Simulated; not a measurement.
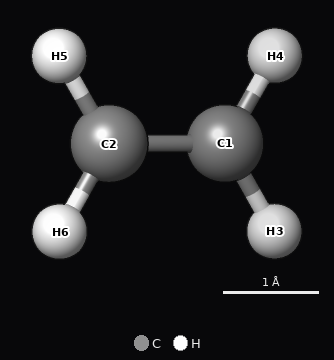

**Figure 1.** The input geometry (ball-and-stick view, seen at a tilt; atoms are numbered from 1 in the order of the input). Bond lengths as drawn: C–C 1.32 Å and C–H 1.08 Å.

# Run report: C2H4, single-point calculation

The run: single-point calculation of C2H4. Method and program: RKS wB97M-V/def2-TZVPPD.

The input adds 5 ghost centres (basis functions without nuclei or electrons, not drawn) at the places of a partner molecule, so the energy is that in the basis of the pair. The geometry: rigid move from PBE0-D4/def2-TZVP.

**The input**
```yaml
crystal:
  periodic: [false, false, false]
  atoms:
    - {symbol: C, position_ang: [-0.223666, -0.858741, -1.515202]}
    - {symbol: C, position_ang: [-0.199252, 0.453962, -1.684895]}
    - {symbol: H, position_ang: [-1.012574, -1.340871, -0.947996]}
    - {symbol: H, position_ang: [0.540798, -1.502478, -1.937373]}
    - {symbol: H, position_ang: [0.586366, 0.940927, -2.252997]}
    - {symbol: H, position_ang: [-0.967454, 1.092981, -1.262826]}
basis:
  gaussian:
    orbitals: "def2-TZVPPD.json"
    ghost_atoms:
      - {symbol: Si, position_ang: [0.272779, 0.219923, 1.742774]}
      - {symbol: F, position_ang: [-1.278717, 0.186458, 1.343381]}
      - {symbol: H, position_ang: [0.895383, -1.066857, 1.357529]}
      - {symbol: H, position_ang: [0.344628, 0.406951, 3.212811]}
      - {symbol: H, position_ang: [0.922556, 1.354433, 1.048069]}
hamiltonian: {xc: {name: wB97M-V}}
```

Machine: 4 threads of Intel Xeon, 31 GiB of memory available, shared host.

Run as:
```bash
dft run in.yaml --threads 4 --pin off --events-out ev --progress --plain --max-ram 9574MiB
```

**What the program printed**
```
Functional definition: wB97M-V
  name "wB97M-V"
  cite "Mardirossian & Head-Gordon, J. Chem. Phys. 144, 214110 (2016) doi:10.1063/1.4952647"
  cite "Becke, J. Chem. Phys. 107, 8554 (1997) doi:10.1063/1.475007"
  cite "Vydrov & Van Voorhis, J. Chem. Phys. 133, 244103 (2010) doi:10.1063/1.3521275"
  # Of w^i u^j: cxij and so on, Table III.
  parameter omega = 0.3/bohr
  parameter cx = 0.15
  parameter cx01 = 1.007
  parameter cx10 = 0.259
  parameter css00 = 0.443
  parameter css04 = -1.437
  parameter css10 = -4.535
  parameter css20 = -3.390
  parameter css43 = 4.278
  parameter cos00 = 1.000
  parameter cos10 = 1.358
  parameter cos20 = 2.924
  parameter cos21 = -8.812
  parameter cos60 = -1.390
  parameter cos61 = 9.142
  parameter b = 6.0
  parameter c = 0.01
  gx(w, u) = 1 - cx + cx01*u + cx10*w
  gss(w, u) = css00 + css04*u^4 + css10*w + css20*w^2 + css43*w^4*u^3
  gos(w, u) = cos00 + cos10*w + (cos20 + cos21*u)*w^2 + (cos60 + cos61*u)*w^6
  exchange = spin_sum(e_x_unif_sr(omega)*gx(b97_w, b97_u_x)) + cx*exact_x_sr(omega) + exact_x_lr(omega)
  correlation = spin_sum(e_c_pw_mod_same_spin*gss(b97_w, b97_u_same))
      + integral(e_c_pw_mod_opposite_spin*gos(b97_w_opposite, b97_u_opposite)) + vv10(b, c)
1234 factors; their error is unknown
387 factors; integrals over basis functions are off by at most 3.8e-5 eV
mean field evaluation 1: about -2135.3474 eV, gradient 3.4e1 eV
mean field evaluation 2: about -2136.7534 eV, gradient 2.3e1 eV
mean field evaluation 4: about -2137.9638 eV, gradient 1.0e-1 eV
mean field evaluation 8: about -2137.9531 eV, gradient 5.2e-2 eV
mean field -2137.95310169 eV, -78.5683273303 hartree, gradient 1.0e-5 eV, S^2 0.000000; 0 other end points of the search recorded, 0 dependent functions left out
reference -2137.95315318 eV, -78.5683292225 hartree; 8, 8 occupied and 273, 273 virtual orbitals, 1234 factors
Total energy: -2137.95315318 eV, -78.5683292225 hartree
```

**Summary**

| quantity | value |
| --- | --- |
| outcome | converged |
| total energy | −2137.9532 eV |
| SCF solution under orbital rotations | stable |
| wall time | 2.8 s (CPU time 10 s) |
| peak memory | 0.71 GiB |
